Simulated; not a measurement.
# Fe4N (Pm-3m): from the cell to its phonons

Task: relax Fe4N (Pm-3m), then find its harmonic phonons.

Main program and level: unnamed code; DFT PBEsol, scalar-relativistic, plane waves, PAW; PAW set soft_1.

### 1. Set-up

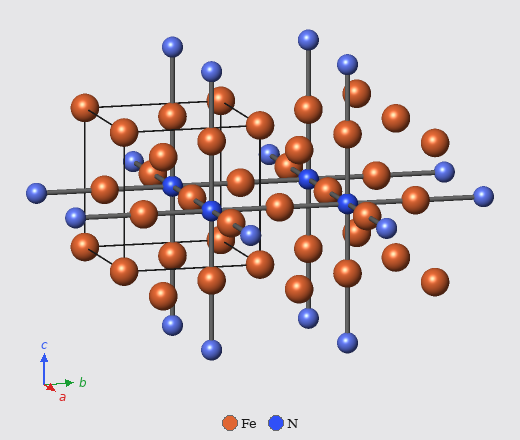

The cell as given, slightly off an axis (iron orange, nitrogen blue). 2×2×1 cells are drawn. Some periodic images of atoms are drawn too.

Coordinates:

```cif
data_structure
_symmetry_space_group_name_H-M 'P 1'
_symmetry_Int_Tables_number 1
_cell_length_a 3.6737
_cell_length_b 3.6737
_cell_length_c 3.6737
_cell_angle_alpha 90.000
_cell_angle_beta 90.000
_cell_angle_gamma 90.000
_cell_volume 49.58
loop_
_atom_site_label
_atom_site_type_symbol
_atom_site_fract_x
_atom_site_fract_y
_atom_site_fract_z
_atom_site_occupancy
Fe1 Fe 0.00000 0.50000 0.50000 1
Fe2 Fe 0.50000 0.50000 0.00000 1
Fe3 Fe 0.50000 0.00000 0.50000 1
Fe4 Fe 0.00000 0.00000 0.00000 1
N5 N 0.50000 0.50000 0.50000 1
```

### 2. A magnetic order at the starting cell, 5 atoms

Phonons depend on the magnetic state, so simple orders are compared first, at the starting cell. This run starts ferromagnetic.

The input, input.yaml:

```yaml
crystal:
  lattice:
    - [3.673673, 0.0, 0.0]
    - [0.0, 3.673673, 0.0]
    - [0.0, 0.0, 3.673673]
  atoms:
    - { symbol: Fe, position: [0.0, 0.5, 0.5], spin: 4.0 }
    - { symbol: Fe, position: [0.5, 0.5, 0.0], spin: 4.0 }
    - { symbol: Fe, position: [0.5, 0.0, 0.5], spin: 4.0 }
    - { symbol: Fe, position: [0.0, 0.0, 0.0], spin: 4.0 }
    - { symbol: "N", position: [0.5, 0.5, 0.5] }
kpoints:
  mp_grid: { grid: [8, 8, 8] }
hamiltonian:
  xc: pbesol
  pseudopotentials: { kind: paw, paw: { folder: soft_1 }, xc_functional: pbe }
scf:
  occupations: { method: gaussian, width: 0.05 }
  max_iter: 100
output:
  forces: true
  stress: true
  eigenvalues: true
  populations: true
magnetization:
  spin_polarized: true
```

Command:

```sh
> dft run input.yaml --threads 4 --pin off --max-ram 10240MiB --backend cpu --events-out ev --progress --plain --runs-dir out
```

Numbers of over 12 decimals in the logs are rounded to 6 here.

The program printed:

```text
Engine: dft, aarch64-unknown-linux-gnu
Pseudopotentials: kind: paw
Pseudopotential: Fe, paw, valence charge 16, recommended cutoff 420 eV (normal), soft_1/Fe.paw
Pseudopotential: N, paw, valence charge 5, recommended cutoff 420 eV (normal), soft_1/N.paw
Functional definition: PBEsol
  exchange = pbesol_x
  correlation = pbesol_c
[...]
k-point 34 ↓: bands = [... 31 lower, 18.2472, 19.9384, 19.9384, 19.9384, 20.0509, 20.0509, 20.0509, 20.5232, ... 12 higher]
--- Löwdin populations: 5 sites ---
  site symbol       q [e]    m [muB]
     0     Fe     15.6484     1.3865
     1     Fe     15.6484     1.3865
     2     Fe     15.6484     1.3865
     3     Fe     15.5794     3.0338
     4      N      5.6625    -0.0344
  spilling = 0.011780 (of n_electrons = 69.000000)
[key lines of the parts left out:]
SCF converged after 16 iterations
Magnetization: 7.0015 μB (38.0008 up, 30.9992 down)
Free energy (F): -18174.372827 eV
Fermi energy:    18.641740 eV
P = ⅓ Tr σ = 0.6856 GPa (6.856 kbar)
```

Run time: 6.4 s. Hardware: 4 threads of Arm Neoverse V2, shared host; peak memory 0.5 GiB.

Numbers from this step:

```
magnetization          : 7.002 μB
absolute magnetization : 7.315 μB
site moments           : 1.271, 1.271, 1.271, 2.973, -0.02204 μB
pressure               : 0.6856 GPa
volume per atom        : 9.916 Å³
gap on the k-mesh      : 0 eV
```

The cell carries a net spin moment of 7.00 μB and an absolute one of 7.32 μB.

### 3. A magnetic order at the starting cell, 5 atoms (run 2)

Phonons depend on the magnetic state, so simple orders are compared first, at the starting cell. This run starts antiferromagnetic within the cell.

input.yaml, the sections that differ from step 2:

```yaml
crystal:
  lattice:
    - [3.673673, 0.0, 0.0]
    - [0.0, 3.673673, 0.0]
    - [0.0, 0.0, 3.673673]
  atoms:
    - { symbol: Fe, position: [0.0, 0.5, 0.5], spin: 4.0 }
    - { symbol: Fe, position: [0.5, 0.5, 0.0], spin: 4.0 }
    - { symbol: Fe, position: [0.5, 0.0, 0.5], spin: -4.0 }
    - { symbol: Fe, position: [0.0, 0.0, 0.0], spin: -4.0 }
    - { symbol: "N", position: [0.5, 0.5, 0.5] }
# kpoints, hamiltonian, scf, output, magnetization: as in step 2
```

The program printed:

```text
[...]
Crystal: 5 atoms, lattice volume = 49.579 Å³
Basis set: ecut = 420 eV, 949 PW (Γ), exchange–correlation on 50×50×50 points (8 copies of the dense FFT grid, shifted against one another)
Bands: 51, of which v1, the nominal top of the filled ones, is band 35 counted from 1 (34 counted from 0)
Symmetry: 16 space group operations
[...]
k-point 74 ↓: bands = [... 31 lower, 17.7411, 17.9537, 17.9537, 17.9537, 18.4118, 18.4118, 18.4118, 18.4263, ... 12 higher]
--- Löwdin populations: 5 sites ---
  site symbol       q [e]    m [muB]
     0     Fe     15.6484    -1.3865
     1     Fe     15.6484    -1.3865
     2     Fe     15.6485    -1.3865
     3     Fe     15.5794    -3.0338
     4      N      5.6625     0.0344
  spilling = 0.011780 (of n_electrons = 69.000000)
[key lines of the parts left out:]
SCF converged after 19 iterations
Magnetization: -7.0015 μB (30.9992 up, 38.0008 down)
Free energy (F): -18174.372827 eV
Fermi energy:    18.641737 eV
P = ⅓ Tr σ = 0.6854 GPa (6.854 kbar)
```

It took 14 s on 4 threads; peak memory 0.64 GiB; 54 s of CPU time.

The cell carries a net spin moment of 7.00 μB and an absolute one of 7.32 μB.

### 4. A magnetic order at the starting cell, 10 atoms

Phonons depend on the magnetic state, so simple orders are compared first, at the starting cell. This run starts antiferromagnetic, q = (0.5, 0.5, 0.5).

System of this step: Fe4N (Pm-3m). The structure is cubic, space group Pm-3m (No. 221). The conventional cell has a = 3.674 Å, b = 3.674 Å, c = 3.674 Å, α = 90.00°, β = 90.00°, γ = 90.00°. Nearest to Fe lie 2 N at 1.84 Å. Nearest to Fe lie 12 Fe at 2.60 Å. Nearest to N lie 6 Fe at 1.84 Å. Farther neighbours and most contacts between anions are not listed.

input.yaml, the sections that differ from step 3:

```yaml
crystal:
  lattice:
    - [3.673673, 3.673673, 0.0]
    - [3.673673, 0.0, 3.673673]
    - [3.673673, 0.0, -3.673673]
  atoms:
    - { symbol: Fe, position: [0.5, 0.0, 0.5], spin: 4.0 }
    - { symbol: Fe, position: [0.5, 0.5, 0.0], spin: -4.0 }
    - { symbol: Fe, position: [0.5, 0.0, 0.0], spin: 4.0 }
    - { symbol: Fe, position: [0.5, 0.5, 0.5], spin: -4.0 }
    - { symbol: Fe, position: [0.0, 0.5, 0.0], spin: 4.0 }
    - { symbol: Fe, position: [0.0, 0.0, 0.5], spin: -4.0 }
    - { symbol: Fe, position: [0.0, 0.0, 0.0], spin: 4.0 }
    - { symbol: Fe, position: [0.0, 0.5, 0.5], spin: -4.0 }
    - { symbol: "N", position: [0.5, 0.25, 0.75] }
    - { symbol: "N", position: [0.5, 0.75, 0.25] }
# kpoints, hamiltonian, scf, output, magnetization: as in step 3
```

The program printed:

```text
[...]
Crystal: 10 atoms, lattice volume = 99.159 Å³
Basis set: ecut = 420 eV, 1917 PW (Γ), exchange–correlation on 72×72×72 points (8 copies of the dense FFT grid, shifted against one another)
Bands: 102, of which v1, the nominal top of the filled ones, is band 69 counted from 1 (68 counted from 0)
Symmetry: 12 space group operations
[...]
site symbol       q [e]    m [muB]
     0     Fe     15.6551    -1.0068
     1     Fe     15.6551    -1.0068
     2     Fe     15.6551    -1.0068
     3     Fe     15.6551    -1.0068
     4     Fe     15.6551    -1.0068
     5     Fe     15.6551    -1.0068
     6     Fe     15.5758     2.6521
     7     Fe     15.5578    -3.0552
     8      N      5.6613     0.0239
     9      N      5.6613     0.0239
  spilling = 0.011690 (of n_electrons = 138.000000)
[key lines of the parts left out:]
SCF converged after 3 iterations
Magnetization: -6.2095 μB (65.8953 up, 72.1047 down)
Free energy (F): -36347.995614 eV
Fermi energy:    18.778162 eV
P = ⅓ Tr σ = -2.4468 GPa (-24.468 kbar)
```

The job ended after 6.9 min (4 threads; peak memory 4.5 GiB; 27 min of CPU time).

The cell carries a net spin moment of 6.21 μB and an absolute one of 11.94 μB.

### 5. A magnetic order at the starting cell, 10 atoms (run 2)

Phonons depend on the magnetic state, so simple orders are compared first, at the starting cell. This run starts antiferromagnetic, q = (0, 0, 0.5).

input.yaml, the sections that differ from step 4:

```yaml
crystal:
  lattice:
    - [3.673673, 0.0, 0.0]
    - [0.0, 3.673673, 0.0]
    - [0.0, 0.0, 7.347346]
  atoms:
    - { symbol: Fe, position: [0.0, 0.5, 0.25], spin: 4.0 }
    - { symbol: Fe, position: [0.0, 0.5, 0.75], spin: -4.0 }
    - { symbol: Fe, position: [0.5, 0.5, 0.0], spin: 4.0 }
    - { symbol: Fe, position: [0.5, 0.5, 0.5], spin: -4.0 }
    - { symbol: Fe, position: [0.5, 0.0, 0.25], spin: 4.0 }
    - { symbol: Fe, position: [0.5, 0.0, 0.75], spin: -4.0 }
    - { symbol: Fe, position: [0.0, 0.0, 0.0], spin: 4.0 }
    - { symbol: Fe, position: [0.0, 0.0, 0.5], spin: -4.0 }
    - { symbol: "N", position: [0.5, 0.5, 0.25] }
    - { symbol: "N", position: [0.5, 0.5, 0.75] }
kpoints:
  mp_grid: { grid: [8, 8, 4] }
# hamiltonian, scf, output, magnetization: as in step 4
```

The program printed:

```text
[...]
Crystal: 10 atoms, lattice volume = 99.159 Å³
Basis set: ecut = 420 eV, 1921 PW (Γ), exchange–correlation on 50×50×100 points (8 copies of the dense FFT grid, shifted against one another)
Bands: 102, of which v1, the nominal top of the filled ones, is band 69 counted from 1 (68 counted from 0)
Symmetry: 8 space group operations
[...]
site symbol       q [e]    m [muB]
     0     Fe     15.6507    -1.1655
     1     Fe     15.6507     1.1655
     2     Fe     15.6117     1.7855
     3     Fe     15.6117    -1.7855
     4     Fe     15.6507     1.1655
     5     Fe     15.6507    -1.1655
     6     Fe     15.5787     2.9794
     7     Fe     15.5787    -2.9794
     8      N      5.6932     0.0000
     9      N      5.6932    -0.0000
  spilling = 0.011811 (of n_electrons = 138.000000)
[key lines of the parts left out:]
SCF converged after 2 iterations
Magnetization: -0.0000 μB (69.0000 up, 69.0000 down)
Free energy (F): -36348.671450 eV
Fermi energy:    18.825201 eV
P = ⅓ Tr σ = 0.3800 GPa (3.800 kbar)
```

Wall time 6.2 min (4 threads); peak memory 4.9 GiB; 25 min of CPU time.

The cell carries a net spin moment of 0.00 μB and an absolute one of 14.42 μB, so the moments cancel.

### 6. A magnetic order at the starting cell, 10 atoms (run 3)

Phonons depend on the magnetic state, so simple orders are compared first, at the starting cell. This run starts antiferromagnetic, q = (0.5, 0.5, 0).

input.yaml, the sections that differ from step 5:

```yaml
crystal:
  lattice:
    - [0.0, 0.0, -3.673673]
    - [-3.673673, -3.673673, 0.0]
    - [-3.673673, 3.673673, 0.0]
  atoms:
    - { symbol: Fe, position: [0.5, 0.25, 0.75], spin: -4.0 }
    - { symbol: Fe, position: [0.5, 0.75, 0.25], spin: 4.0 }
    - { symbol: Fe, position: [0.0, 0.0, 0.5], spin: -4.0 }
    - { symbol: Fe, position: [0.0, 0.5, 0.0], spin: 4.0 }
    - { symbol: Fe, position: [0.5, 0.25, 0.25], spin: -4.0 }
    - { symbol: Fe, position: [0.5, 0.75, 0.75], spin: 4.0 }
    - { symbol: Fe, position: [0.0, 0.5, 0.5], spin: -4.0 }
    - { symbol: Fe, position: [0.0, 0.0, 0.0], spin: 4.0 }
    - { symbol: "N", position: [0.5, 0.0, 0.5] }
    - { symbol: "N", position: [0.5, 0.5, 0.0] }
kpoints:
  mp_grid: { grid: [8, 6, 6] }
# hamiltonian, scf, output, magnetization: as in step 5
```

The program printed:

```text
[...]
Crystal: 10 atoms, lattice volume = 99.159 Å³
Basis set: ecut = 420 eV, 1941 PW (Γ), exchange–correlation on 50×72×72 points (8 copies of the dense FFT grid, shifted against one another)
Bands: 102, of which v1, the nominal top of the filled ones, is band 69 counted from 1 (68 counted from 0)
Symmetry: 4 space group operations
[...]
site symbol       q [e]    m [muB]
     0     Fe     15.6931    -0.0001
     1     Fe     15.6931     0.0001
     2     Fe     15.6062    -1.4904
     3     Fe     15.6062     1.4904
     4     Fe     15.6931    -0.0001
     5     Fe     15.6931     0.0001
     6     Fe     15.5382    -3.0346
     7     Fe     15.5382     3.0346
     8      N      5.6667    -0.0035
     9      N      5.6667     0.0035
  spilling = 0.011634 (of n_electrons = 138.000000)
[key lines of the parts left out:]
SCF converged after 35 iterations
Magnetization: 0.0000 μB (69.0000 up, 69.0000 down)
Free energy (F): -36348.342681 eV
Fermi energy:    18.770018 eV
P = ⅓ Tr σ = -3.5209 GPa (-35.209 kbar)
```

Run time: 3.9 min. Hardware: 4 threads; peak memory 4.7 GiB; 15 min of CPU time.

The cell carries a net spin moment of 0.00 μB and an absolute one of 9.50 μB, so the moments cancel.

### 7. The orders compared

An antiferromagnetic start is carried into the relaxation if it ends more than 3 meV per atom below the ferromagnetic start.

Numbers from this step:

```yaml
start_carried_on: ferromagnetic
```

Orders, by row:

```
                        starting order  atoms  energy from the first start (meV/atom)  largest moment (μB)  gap on mesh (eV)  net moment of the cell (μB)  order kept
                         ferromagnetic      5                                       0                 2.97                 0                            7         yes
     antiferromagnetic within the cell      5                                       0                 2.97                 0                           -7          no
antiferromagnetic, q = (0.5, 0.5, 0.5)     10                                      75                    3                 0                        -6.21          no
    antiferromagnetic, q = (0, 0, 0.5)     10                                     7.3                 2.89                 0                            0          no
  antiferromagnetic, q = (0.5, 0.5, 0)     10                                    40.4                 2.95                 0                            0         yes
```

The start carried on is the ferromagnetic one.

(Part 1 of 3 ends here.)

[Logs are printed without paths, hosts, clocks, repeated set-up lines and the standing remarks that a program may print on its own settings, such as how far it seeks lower states.]

[Hosts, paths, dates, database ids (printed as entryN), source tags and the programs' standing remarks are cut or masked in the printed files.]
